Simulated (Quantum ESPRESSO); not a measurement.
## Angle-resolved view of the (100) face of fcc Cu (8-atom slab)

How far below the vacuum do the levels of the (100) face of fcc Cu (8-atom slab) lie, and where along the normal do they sit?

From the literature, measured:
- Work function, clean Cu(100) surface: 4.65 eV (UPS (He I) secondary electron cut-off, normal emission; single crystal cleaned by Ar+ bombardment and annealing in UHV). “Self-assembly of the chiral donor-acceptor molecule DCzDCN on Cu(100)”, 2023, arxiv:2310.19534.
- Work function, bare Cu(100) surface: 4.73 eV (clean single crystal surface, literature value; cited literature value, quoted in passing; measurement method and temperature not given). Quoted in “Contrasting Mechanisms for Photodissociation of Methyl Halides Adsorbed on Thin Films of C6H6 and C6F6”, 2021, arxiv:2101.10381.

Method: DFT, PBEsol, plane waves, ultrasoft GBRV pseudopotentials, scalar-relativistic, in Quantum ESPRESSO 7.5.

## 1. The starting structure

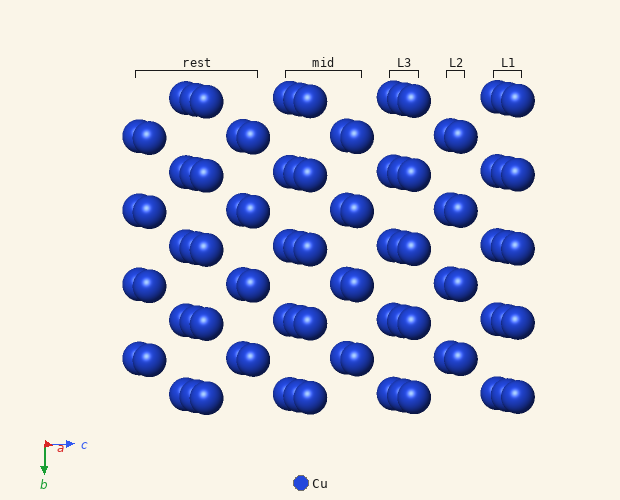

The cell as given, from the side, with the c axis across the page (copper blue). 2×4×1 cells are drawn. Some periodic images of atoms are drawn too.

The cell holds 8 atoms: 8 Cu. Cell: a = 2.556 Å, b = 2.556 Å, c = 26.652 Å, α = 90.0°, β = 90.0°, γ = 90.0°. It derives from Cu. How the cell was made: stoichiometric; both faces alike; layers: 8. Regions: L1, 1 atom (1 Cu); L2, 1 atom (1 Cu); L3, 1 atom (1 Cu); mid, 2 atoms (2 Cu); rest, 3 atoms (3 Cu). Vacuum lies along c.

## 2. Relaxing the atoms

The cut or typed positions aren't at rest, and spectra shift with geometry, so the relaxation comes first. 2 atoms are held to stand for the bulk.

Contents of relax.in:

```
&control
  calculation = 'relax'
  prefix = 'pes'
  outdir = './tmp'
  pseudo_dir = './pp'
  tprnfor = .true.
  nstep = 45
  forc_conv_thr = 0.00117
/
&system
  ibrav = 0
  nat = 8
  ntyp = 1
  ecutwfc = 40.0
  ecutrho = 200.0
  occupations = 'smearing'
  nbnd = 84
  smearing = 'fd'
  degauss = 0.00367
/
&electrons
  conv_thr = 4.8e-08
  mixing_beta = 0.3
  electron_maxstep = 120
  mixing_mode = 'local-TF'
/
&ions
/
ATOMIC_SPECIES
Cu 63.5460 cu_pbesol_v1.2.uspp.F.UPF
CELL_PARAMETERS angstrom
 2.556191014 0.000000000 0.000000000
 0.000000000 2.556191014 0.000000000
 0.000000000 0.000000000 26.652500000
ATOMIC_POSITIONS crystal
Cu 0.000000000 0.000000000 0.737360473
Cu 0.500000000 0.500000000 0.669543195
Cu 0.000000000 0.000000000 0.601725917
Cu 0.500000000 0.500000000 0.533908639 0 0 0
Cu 0.000000000 0.000000000 0.466091361 0 0 0
Cu 0.500000000 0.500000000 0.398274083
Cu 0.000000000 0.000000000 0.330456805
Cu 0.500000000 0.500000000 0.262639527
K_POINTS automatic
12 12 1 0 0 0
```

The run is started by

```bash
$ OMP_NUM_THREADS=1 mpirun -n 4 pw.x -nk 4 -in relax.in > relax.out
```

Output:

```text
Program PWSCF v.7.5 starts

     This program is part of the open-source Quantum ESPRESSO suite
     for quantum simulation of materials; please cite
         "P. Giannozzi et al., J. Phys.:Condens. Matter 21 395502 (2009);
         "P. Giannozzi et al., J. Phys.:Condens. Matter 29 465901 (2017);
         "P. Giannozzi et al., J. Chem. Phys. 152 154105 (2020);
          URL
     in publications or presentations arising from this work. More details at

     Parallel version (MPI & OpenMP), running on       4 processor cores
     Number of MPI processes:                 4
     Threads/MPI process:                     1

     MPI processes distributed on     1 nodes
     519285 MiB available memory on the printing compute node when the environment starts

     Current dimensions of program PWSCF are:
     Max number of different atomic species (ntypx) = 10
     Max number of k-points (npk) =  40000
     Max angular momentum in pseudopotentials (lmaxx) =  4
     Message from routine setup:
     using ibrav=0 with symmetry is DISCOURAGED, use correct ibrav instead

     K-points division:     npool     =       4
     Subspace diagonalization in iterative solution of the eigenvalue problem:
     a serial algorithm will be used

     G-vector sticks info
     --------------------
     sticks:   dense  smooth     PW     G-vecs:    dense   smooth      PW
     Sum         373     293     97                56167    40247    7613

     Using Slab Decomposition

     bravais-lattice index     =            0
     lattice parameter (alat)  =       4.8305  a.u.
     unit-cell volume          =    1175.2254 (a.u.)^3
     number of atoms/cell      =            8
     number of atomic types    =            1
     number of electrons       =       152.00
     number of Kohn-Sham states=           84
     kinetic-energy cutoff     =      40.0000  Ry
     charge density cutoff     =     200.0000  Ry
     scf convergence threshold =      4.8E-08
     mixing beta               =       0.3000
     number of iterations used =            8  local-TF  mixing
     energy convergence thresh.=      1.0E-04
     force convergence thresh. =      1.2E-03
     Exchange-correlation= SLA  PW   PSX  PSC
                           (   1   4  10   8   0   0   0)
     nstep                     =           45

     celldm(1)=   4.830501  celldm(2)=   0.000000  celldm(3)=   0.000000
     celldm(4)=   0.000000  celldm(5)=   0.000000  celldm(6)=   0.000000

     crystal axes: (cart. coord. in units of alat)
               a(1) = (   1.000000   0.000000   0.000000 )
               a(2) = (   0.000000   1.000000   0.000000 )
               a(3) = (   0.000000   0.000000  10.426646 )

     reciprocal axes: (cart. coord. in units 2 pi/alat)
               b(1) = (  1.000000  0.000000  0.000000 )
               b(2) = (  0.000000  1.000000  0.000000 )
               b(3) = (  0.000000  0.000000  0.095908 )

     PseudoPot. # 1 for Cu read from file:
     ./pp/cu_pbesol_v1.2.uspp.F.UPF
     Pseudo is Ultrasoft + core correction, Zval = 19.0
     Generated by new atomic code, or converted to UPF format
     Using radial grid of  867 points,  6 beta functions with:
                l(1) =   0
                l(2) =   0
                l(3) =   1
                l(4) =   1
                l(5) =   2
                l(6) =   2
     Q(r) pseudized with  8 coefficients,  rinner =    1.150   1.150   1.150
                                                       1.150   1.150

     atomic species   valence    mass     pseudopotential
     Cu               19.00    63.54600     Cu( 1.00)

     16 Sym. Ops., with inversion, found ( 8 have fractional translation)

   Cartesian axes

     site n.     atom                  positions (alat units)
         1        Cu     tau(   1) = (   0.0000000   0.0000000   7.6881970  )
         2        Cu     tau(   2) = (   0.5000000   0.5000000   6.9810902  )
         3        Cu     tau(   3) = (   0.0000000   0.0000000   6.2739834  )
         4        Cu     tau(   4) = (   0.5000000   0.5000000   5.5668766  )
         5        Cu     tau(   5) = (   0.0000000   0.0000000   4.8597698  )
         6        Cu     tau(   6) = (   0.5000000   0.5000000   4.1526631  )
         7        Cu     tau(   7) = (   0.0000000   0.0000000   3.4455563  )
         8        Cu     tau(   8) = (   0.5000000   0.5000000   2.7384495  )

     number of k points=    28  Fermi-Dirac smearing, width (Ry)=  0.0037
                       cart. coord. in units 2pi/alat
        k(    1) = (   0.0000000   0.0000000   0.0000000), wk =   0.0138889
        k(    2) = (   0.0000000   0.0833333   0.0000000), wk =   0.0555556
        k(    3) = (   0.0000000   0.1666667   0.0000000), wk =   0.0555556
        k(    4) = (   0.0000000   0.2500000   0.0000000), wk =   0.0555556
        k(    5) = (   0.0000000   0.3333333   0.0000000), wk =   0.0555556
        k(    6) = (   0.0000000   0.4166667   0.0000000), wk =   0.0555556
        k(    7) = (   0.0000000  -0.5000000   0.0000000), wk =   0.0277778
        k(    8) = (   0.0833333   0.0833333   0.0000000), wk =   0.0555556
        k(    9) = (   0.0833333   0.1666667   0.0000000), wk =   0.1111111
        k(   10) = (   0.0833333   0.2500000   0.0000000), wk =   0.1111111
        k(   11) = (   0.0833333   0.3333333   0.0000000), wk =   0.1111111
        k(   12) = (   0.0833333   0.4166667   0.0000000), wk =   0.1111111
        k(   13) = (   0.0833333  -0.5000000   0.0000000), wk =   0.0555556
        k(   14) = (   0.1666667   0.1666667   0.0000000), wk =   0.0555556
        k(   15) = (   0.1666667   0.2500000   0.0000000), wk =   0.1111111
        k(   16) = (   0.1666667   0.3333333   0.0000000), wk =   0.1111111
[...]
k(   21) = (   0.2500000   0.4166667   0.0000000), wk =   0.1111111
        k(   22) = (   0.2500000  -0.5000000   0.0000000), wk =   0.0555556
        k(   23) = (   0.3333333   0.3333333   0.0000000), wk =   0.0555556
        k(   24) = (   0.3333333   0.4166667   0.0000000), wk =   0.1111111
        k(   25) = (   0.3333333  -0.5000000   0.0000000), wk =   0.0555556
        k(   26) = (   0.4166667   0.4166667   0.0000000), wk =   0.0555556
        k(   27) = (   0.4166667  -0.5000000   0.0000000), wk =   0.0555556
        k(   28) = (  -0.5000000  -0.5000000   0.0000000), wk =   0.0138889

     Dense  grid:    56167 G-vectors     FFT dimensions: (  24,  24, 240)

     Smooth grid:    40247 G-vectors     FFT dimensions: (  20,  20, 216)

     Estimated max dynamical RAM per process >     141.40 MB

     Estimated total dynamical RAM >     524.47 MB

[...]
k = 0.4167-0.5000 0.0000 (  5060 PWs)   bands (ev):

[...]
k =-0.5000-0.5000 0.0000 (  
[... cut ...]
is F=E-TS. E is the sum of the following terms:
     one-electron contribution =  -25716.73985475 Ry
     hartree contribution      =   12896.39011438 Ry
     xc contribution           =    -307.11338038 Ry
     ewald contribution        =    9899.49391882 Ry

     convergence has been achieved in  19 iterations

[...]
Forces acting on atoms (cartesian axes, Ry/au):

     atom    1 type  1   force =     0.00000000    0.00000000   -0.00000113
     atom    2 type  1   force =     0.00000000    0.00000000    0.00335482
     atom    3 type  1   force =     0.00000000    0.00000000   -0.00805702
     atom    4 type  1   force =     0.00000000    0.00000000   -0.00443555
     atom    5 type  1   force =     0.00000000    0.00000000    0.00443555
     atom    6 type  1   force =     0.00000000    0.00000000    0.00805702
     atom    7 type  1   force =     0.00000000    0.00000000   -0.00335482
     atom    8 type  1   force =     0.00000000    0.00000000    0.00000113

     Total force =     0.012343     Total SCF correction =     0.000148
     Energy error            =      2.4E-04 Ry
     Gradient error          =      8.1E-03 Ry/Bohr

     number of scf cycles    =  14
     number of bfgs steps    =  13

     energy             old  =   -3227.9714969351 Ry
     energy             new  =   -3227.9717359504 Ry

     CASE: energy            _new < energy            _old

     new trust radius        =       0.0336863050 bohr
     new conv_thr            =       0.0000000011 Ry

ATOMIC_POSITIONS (crystal)
Cu               0.0000000000        0.0000000000        0.7288012081
Cu               0.5000000000        0.5000000000        0.6651652118
Cu               0.0000000000        0.0000000000        0.5999012862
Cu               0.5000000000        0.5000000000        0.5339086390    0   0   0
Cu               0.0000000000        0.0000000000        0.4660913610    0   0   0
Cu               0.5000000000        0.5000000000        0.4000987138
Cu               0.0000000000        0.0000000000        0.3348347882
Cu               0.5000000000        0.5000000000        0.2711987919

     XML data file
     NEW-OLD atomic charge density approx. for the potential

[...]
per-process dynamical memory:   115.5 Mb

     Self-consistent Calculation

[...]
c_bands:  2 eigenvalues not converged
[...]
total energy              =   -3227.97194148 Ry
     estimated scf accuracy    <       0.00003644 Ry

     iteration # 11     ecut=    40.00 Ry     beta= 0.30
     Davidson diagonalization with overlap
     ethr =  2.40E-08,  avg # of iterations =  2.0

     negative rho (up, down):  1.658E-05 0.000E+00

     total cpu time spent up to now is     1164.7 secs

     total energy              =   -3227.97196089 Ry
     estimated scf accuracy    <       0.00000919 Ry

     iteration # 12     ecut=    40.00 Ry     beta= 0.30
     Davidson diagonalization with overlap
     ethr =  6.05E-09,  avg # of iterations =  3.4

     negative rho (up, down):  1.526E-05 0.000E+00

     total cpu time spent up to now is     1168.4 secs

     total energy              =   -3227.97196468 Ry
     estimated scf accuracy    <       0.00000178 Ry

     iteration # 13     ecut=    40.00 Ry     beta= 0.30
     Davidson diagonalization with overlap
     ethr =  1.17E-09,  avg # of iterations =  2.0

     negative rho (up, down):  4.549E-05 0.000E+00

     total cpu time spent up to now is     1171.8 secs

     total energy              =   -3227.97196889 Ry
     estimated scf accuracy    <       0.00000097 Ry

     iteration # 14     ecut=    40.00 Ry     beta= 0.30
     Davidson diagonalization with overlap
     ethr =  6.38E-10,  avg # of iterations =  2.8

     negative rho (up, down):  7.588E-05 0.000E+00

     total cpu time spent up to now is     1175.4 secs

     total energy              =   -3227.97196902 Ry
     estimated scf accuracy    <       0.00000011 Ry

     iteration # 15     ecut=    40.00 Ry     beta= 0.30
     Davidson diagonalization with overlap
     ethr =  7.38E-11,  avg # of iterations =  2.1

     negative rho (up, down):  7.552E-05 0.000E+00

     total cpu time spent up to now is     1179.1 secs

     total energy              =   -3227.97196904 Ry
     estimated scf accuracy    <       0.00000002 Ry

     iteration # 16     ecut=    40.00 Ry     beta= 0.30
     Davidson diagonalization with overlap
     ethr =  1.29E-11,  avg # of iterations =  1.6

     negative rho (up, down):  7.450E-05 0.000E+00

     total cpu time spent up to now is     1182.5 secs

     total energy              =   -3227.97196905 Ry
     estimated scf accuracy    <       0.00000001 Ry

     iteration # 17     ecut=    40.00 Ry     beta= 0.30
     Davidson diagonalization with overlap
     ethr =  6.81E-12,  avg # of iterations =  2.7

     negative rho (up, down):  7.399E-05 0.000E+00

     total cpu time spent up to now is     1186.3 secs

     total energy              =   -3227.97196905 Ry
     estimated scf accuracy    <          2.7E-09 Ry

     iteration # 18     ecut=    40.00 Ry     beta= 0.30
     Davidson diagonalization with overlap
     ethr =  1.78E-12,  avg # of iterations =  2.0

     negative rho (up, down):  7.397E-05 0.000E+00

     total cpu time spent up to now is     1189.5 secs

     End of self-consistent calculation

[...]
k = 0.0000 0.3333 0.0000 (  5044 PWs)   bands (ev):

[...]
k = 0.0000 0.4167 0.0000 (  5042 PWs)   bands (ev):

[...]
9.9928  10.1443  11.1599  11.4700

          k = 0.0000-0.5000 0.0000 (  5062 PWs)   bands (ev):

  -105.8013-105.8013-105.7496-105.7496-105.7054-105.7054-105.2993-105.2993
[...]
9.8653   9.8653  11.1286  11.1286

          k = 0.0833 0.0833 0.0000 (  4953 PWs)   bands (ev):

  -105.8062-105.8062-105.7538-105.7537-105.7132-105.7045-105.3033-105.3033
[...]
8.8110  11.2163  11.6395  12.7965

          k = 0.0833 0.1667 0.0000 (  4976 PWs)   bands (ev):

  -105.8052-105.8052-105.7529-105.7528-105.7120-105.7042-105.3025-105.3025
[...]
9.6476  11.7103  12.1113  13.2854

          k = 0.0833 0.2500 0.0000 (  4996 PWs)   bands (ev):

  -105.8038-105.8038-105.7517-105.7516-105.7103-105.7039-105.3013-105.3013
[...]
10.7778  12.4629  12.5328  12.9387

          k = 0.0833 0.3333 0.0000 (  5035 PWs)   bands (ev):

  -105.8024-105.8024-105.7505-105.7505-105.7084-105.7038-105.3001-105.3001
[...]
10.7500  10.8242  11.7686  12.1049

          k = 0.0833 0.4167 0.0000 (  5043 PWs)   bands (ev):

  -105.8014-105.8014-105.7496-105.7496-105.7065-105.7042-105.2993-105.2993
[...]
10.0913  10.2731  11.2428  11.5796

          k = 0.0833-0.5000 0.0000 (  5030 PWs)   bands (ev):

  -105.8010-105.8010-105.7493-105.7493-105.7051-105.7051-105.2990-105.2990
[...]
-63.3065 -63.3065 -63.2678 -63.2678 -63.2627 -63.2627 -63.2304 -63.2304
   -63.2204 -63.2204 -62.8962 -62.8962 -62.8401 -62.8401 -62.8238 -62.8238
     1.4119   1.4119   1.4662   1.4662   1.6446   1.6446   2.1306   2.1306
     3.0043   3.0043   3.0914   3.0914   3.2009   3.2009   3.2860   3.2860
     3.3833   3.3833   3.5145   3.5145   3.6028   3.6028   3.7821   3.7821
     3.8961   3.8961   3.9558   3.9558   4.1762   4.1762   4.5072   4.5072
     4.6258   4.6258   4.8289   4.8289   4.9189   4.9189   4.9674   4.9674
     6.1895   6.1895   6.2438   6.2438   6.3611   6.3611   6.6877   6.6877
     9.9702   9.9702  11.2144  11.2144

          k = 0.1667 0.1667 0.0000 (  5001 PWs)   bands (ev):

  -105.8042-105.8042-105.7520-105.7520-105.7109-105.7039-105.3016-105.3016
   -63.3628 -63.3627 -63.3396 -63.3394 -63.3366 -63.33
[key lines of the parts left out:]
the Fermi energy is     6.4931 ev
```

It took 22 min on 4 MPI ranks of Intel Xeon Platinum 8488C (Sapphire Rapids), shared host; 88 min of CPU time.

Step by step:

```csv
step,energy less that of the first step (eV),largest force (eV/Å)
1,0.0000,0.4156
2,-0.0089,0.3697
3,-0.0168,0.3429
4,-0.0263,0.2756
5,-0.0356,0.1775
6,-0.0409,0.2280
7,-0.0429,0.2259
8,-0.0450,0.2159
9,-0.0485,0.1916
10,-0.0533,0.1515
11,-0.0586,0.1288
12,-0.0636,0.1927
13,-0.0667,0.2182
14,-0.0700,0.2072
15,-0.0732,0.1804
16,-0.0751,0.2318
17,-0.0754,0.2317
```

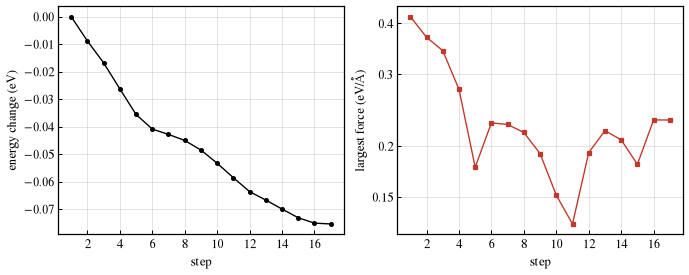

Energy and largest force along the relaxation.

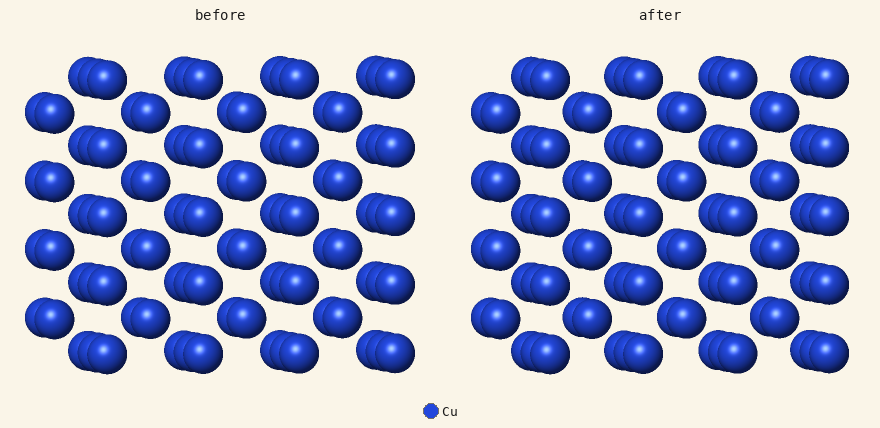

Before and after, at one scale.

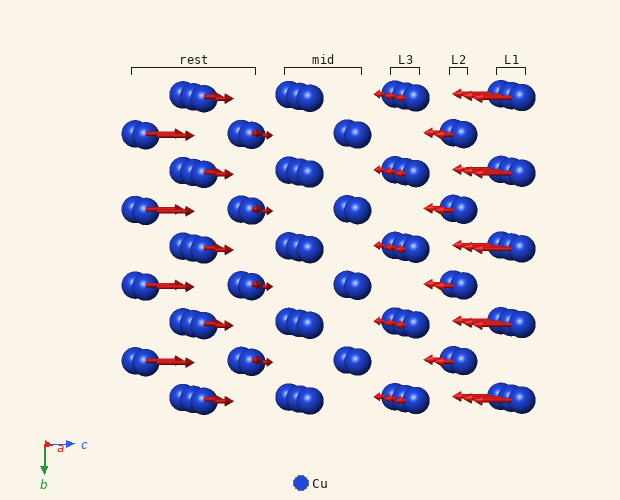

Displacements in the relaxation, exaggerated; the longest in the cell stands for 0.22 Å. 2×4×1 cells are drawn. Some periodic images of atoms are drawn too.

The atoms that moved most (Å):

```csv
atom,dx,dy,dz,length
Cu8,0.000,0.000,0.224,0.224
Cu1,0.000,0.000,-0.224,0.224
Cu7,0.000,0.000,0.112,0.112
Cu2,0.000,0.000,-0.112,0.112
Cu6,0.000,0.000,0.063,0.063
Cu3,0.000,0.000,-0.063,0.063
```

This step gave:

* free energy: -43918.7983 eV
* Fermi energy: 6.522 eV

The relaxation ends 9.4 meV an atom lower, with a reported largest force of 0.23 eV/Å.

[end of part 1 of 4]

[Logs are printed without paths, hosts, clocks, repeated set-up lines and the standing remarks that a program may print on its own settings, such as how far it seeks lower states.]

[Hosts, paths, dates, database ids (printed as entryN), source tags and the programs' standing remarks are cut or masked in the printed files.]

[Maps of the electrostatic potential energy from the unnamed code leave out the sawtooth potential of an applied field or a dipole correction, so their vacuum need not be flat; work functions include it.]
